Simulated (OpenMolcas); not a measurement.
**Run report: Cu³⁺, multiconfigurational calculation**

System: Cu³⁺, among 4 point charges of −2 e at 2.17 Å, square (D4h), whose field is part of the energies.
Method: state-averaged SS-CASPT2, IPEA shift 0.25, imaginary shift 0.1 hartree, closed shells 3s 3p correlated, active space 8 electrons in the shell 3d, basis ANO-RCC-VDZP, DKH2 scalar Hamiltonian, spin-orbit coupling by RASSI with atomic mean-field integrals (OpenMolcas).

### Input
```
&GATEWAY
Coord
1

Cu 0.0 0.0 0.0
Basis=ANO-RCC-VDZP
Group=XYZ
NoMove
AngMom=0.0 0.0 0.0
AMFI
XField
2 Angstrom 0
2.170000 0.000000 0.000000 -2.000000
0.000000 2.170000 0.000000 -2.000000
&SEWARD
&RASSCF
FileOrb=start.orb
Symmetry=1
Spin=3
nActEl=8 0 0
Inactive=3 6
Ras2=5 0
CIRoot=10 10 1
SDav=10
CIMx=300
Iter=120 100
PrWF=0.3
OrbListing=Nothing
MaxOrb=0
>>> COPY $Project.JobIph JOB001
&RASSCF
FileOrb=start.orb
Symmetry=1
Spin=1
nActEl=8 0 0
Inactive=3 6
Ras2=5 0
CIRoot=15 15 1
SDav=15
CIMx=300
Iter=120 100
PrWF=0.3
OrbListing=Nothing
MaxOrb=0
>>> COPY $Project.JobIph JOB002
&RASSI
NrOfJobIphs=2 10 15
1 2 3 4 5 6 7 8 9 10
1 2 3 4 5 6 7 8 9 10 11 12 13 14 15
IphNames
JOB001
JOB002
EJob
SpinOrbit
DIPRint=1.0
SOCoupling=1000.0
Subsets=2
Property=9
'ANGMOM' 1 'ANGMOM' 2 'ANGMOM' 3 'MLTPL  1' 1 'MLTPL  1' 2 'MLTPL  1' 3
'AMFI' 1 'AMFI' 2 'AMFI' 3
SOProperty=3
'ANGMOM' 1 'ANGMOM' 2 'ANGMOM' 3
>>> COPY JOB001 $Project.JobIph
&CASPT2
Multistate=10 1 2 3 4 5 6 7 8 9 10
NoMult
Frozen=2 3
IPEA=0.25
Imaginary=0.1
MaxIter=60
WThr=0.0 0.3 0.05
PrWF=0.5
NoMix
>>> COPY JOB002 $Project.JobIph
&CASPT2
Multistate=15 1 2 3 4 5 6 7 8 9 10 11 12 13 14 15
NoMult
Frozen=2 3
IPEA=0.25
Imaginary=0.1
MaxIter=60
WThr=0.0 0.3 0.05
PrWF=0.5
NoMix
```

The file start.orb holds starting orbitals from an earlier step. A driver script formed the levels outside the program, from RASSI's spin-orbit matrix and the CASPT2 energies (for multi-state variants, the effective Hamiltonian), averaged over the components of each term or state. The log and the time are those of the CASPT2 step.

Command:
```bash
OMP_NUM_THREADS=1 MOLCAS_MEM=1689 MOLCAS_PROJECT=a pymolcas a.inp > a.log  # once for each step of the input, in one work folder
```

### Log (extracts)
```
--- CASPT2 ---
Orbital specifications:
      -----------------------

      Symmetry species                           1   2
                                                ag  au
      Frozen orbitals                            2   3
      Inactive orbitals                          1   3
      Active orbitals                            5   0
      Secondary orbitals                         7  13
      Deleted orbitals                           0   0
      Number of basis functions                 15  19
Type of calculation                        SS-CASPT2
      Fock operator                              state-specific
      IPEA shift                                 0.25
      Real shift                                 0.00
      Imaginary shift                            0.10
      The input orbitals will be transformed to quasi-canonical
Reference energy:       -1656.7792960063
      E2 (Non-variational):      -0.4195595208
      Shift correction:          -0.0000806699
      E2 (Variational):          -0.4196401907
      Total energy:           -1657.1989361970
      Residual norm:              0.0000000860
      Reference weight:           0.94930
      Contributions to the CASPT2 correlation energy
      Active & Virtual Only:         -0.2039252216
      One Inactive Excited:          -0.1664050622
      Two Inactive Excited:          -0.0492292371
Reference energy:       -1656.7792960063
      E2 (Non-variational):      -0.4195595218
      Shift correction:          -0.0000806699
      E2 (Variational):          -0.4196401917
      Total energy:           -1657.1989361981
      Residual norm:              0.0000000860
      Reference weight:           0.94930
      Contributions to the CASPT2 correlation energy
      Active & Virtual Only:         -0.2039252226
      One Inactive Excited:          -0.1664050623
      Two Inactive Excited:          -0.0492292369
::    CASPT2 Root  1     Total energy:  -1657.19893620
::    CASPT2 Root  2     Total energy:  -1657.19893620
::    CASPT2 Root  3     Total energy:  -1657.18980859
::    CASPT2 Root  4     Total energy:  -1657.18858505
::    CASPT2 Root  5     Total energy:  -1657.18005907
::    CASPT2 Root  6     Total energy:  -1657.18399005
::    CASPT2 Root  7     Total energy:  -1657.18399005
::    CASPT2 Root  8     Total energy:  -1657.11748281
::    CASPT2 Root  9     Total energy:  -1657.07978266
::    CASPT2 Root 10     Total energy:  -1657.07978277
--- CASPT2 ---
Orbital specifications:
      -----------------------

      Symmetry species                           1   2
                                                ag  au
      Frozen orbitals                            2   3
      Inactive orbitals                          1   3
      Active orbitals                            5   0
      Secondary orbitals                         7  13
      Deleted orbitals                           0   0
      Number of basis functions                 15  19
Type of calculation                        SS-CASPT2
      Fock operator                              state-specific
      IPEA shift                                 0.25
      Real shift                                 0.00
      Imaginary shift                            0.10
      The input orbitals will be transformed to quasi-canonical
Reference energy:       -1656.7021891109
      E2 (Non-variational):      -0.4327028559
      Shift correction:          -0.0000841557
      E2 (Variational):          -0.4327870116
      Total energy:           -1657.1349761225
      Residual norm:              0.0000000451
      Reference weight:           0.94736
      Contributions to the CASPT2 correlation energy
      Active & Virtual Only:         -0.2088260625
      One Inactive Excited:          -0.1670792312
      Two Inactive Excited:          -0.0567975622
Reference energy:       -1656.6926846517
      E2 (Non-variational):      -0.4330905338
      Shift correction:          -0.0000842926
      E2 (Variational):          -0.4331748264
      Total energy:           -1657.1258594780
      Residual norm:              0.0000000446
      Reference weight:           0.94718
      Contributions to the CASPT2 correlation energy
      Active & Virtual Only:         -0.2082681663
      One Inactive Excited:          -0.1677752547
      Two Inactive Excited:          -0.0570471128
::    CASPT2 Root  1     Total energy:  -1657.13497612
::    CASPT2 Root  2     Total energy:  -1657.12585948
::    CASPT2 Root  3     Total energy:  -1657.12585948
::    CASPT2 Root  4     Total energy:  -1657.11274937
::    CASPT2 Root  5     Total energy:  -1657.10659425
::    CASPT2 Root  6     Total energy:  -1657.10200909
::    CASPT2 Root  7     Total energy:  -1657.09929864
::    CASPT2 Root  8     Total energy:  -1657.07617562
::    CASPT2 Root  9     Total energy:  -1657.07617562
::    CASPT2 Root 10     Total energy:  -1657.05334006
::    CASPT2 Root 11     Total energy:  -1657.05181598
::    CASPT2 Root 12     Total energy:  -1657.03814110
::    CASPT2 Root 13     Total energy:  -1657.03814109
::    CASPT2 Root 14     Total energy:  -1657.03472108
::    CASPT2 Root 15     Total energy:  -1656.90593504
```

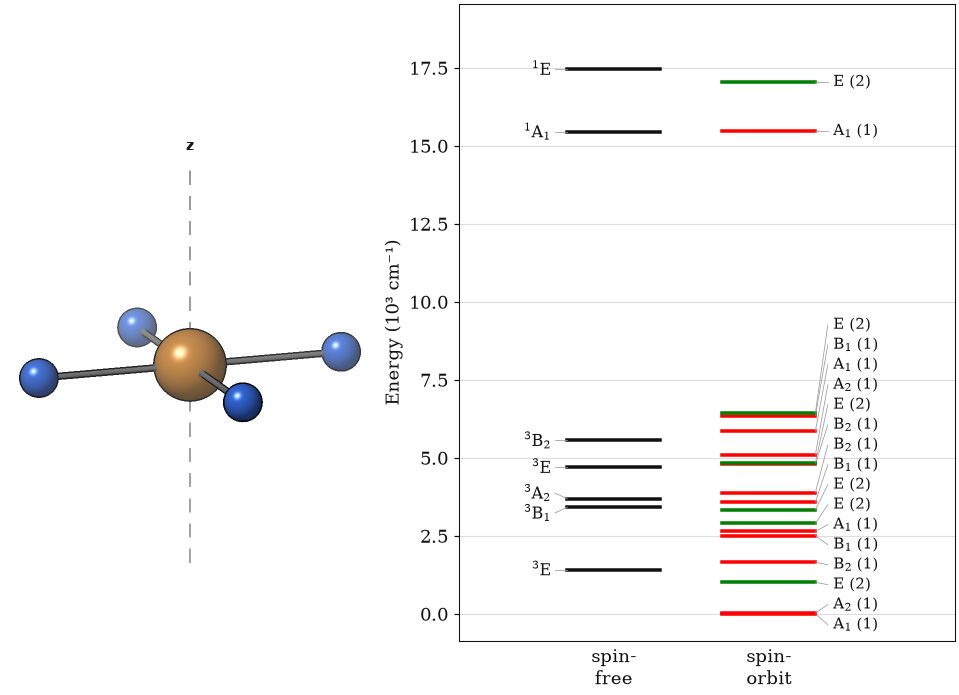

Cu³⁺ (3d⁸) among 4 point charges of −2 e at 2.17 Å, arranged as: square (D4h), with its levels. Labels give the representation in O, Td, D4 or D3 as the site allows (double group for half-integer spin) where it could be assigned and, in brackets, the degeneracy; spin-free states, where drawn, share the zero of the spin-orbit levels. The ground level is A₁, non-degenerate, 100 % from states of spin multiplicity 3. The next level lies at 23 cm⁻¹ (A₂). The lowest spin-free state is ³E, from the free-ion F term; of the same spin there follow at 2,000 cm⁻¹ (³B₁), 2,270 cm⁻¹ (³A₂) and 3,280 cm⁻¹ (³E) above it.

### Summary

```tsv
quantity	value
outcome	converged
energy of the lowest spin-free term	−1657.19894 hartree
energy of the lowest spin-orbit level	−1657.20537 hartree
CASPT2 correlation energy	−0.4196 hartree
largest spread among components of a term	0.0 cm⁻¹
lowest reference weight	0.943
hardware	1 CPU thread, shared host
wall time	1.8 s
```

### Notes

Caveats: point charges lack covalency, field too small at true ligand charges.
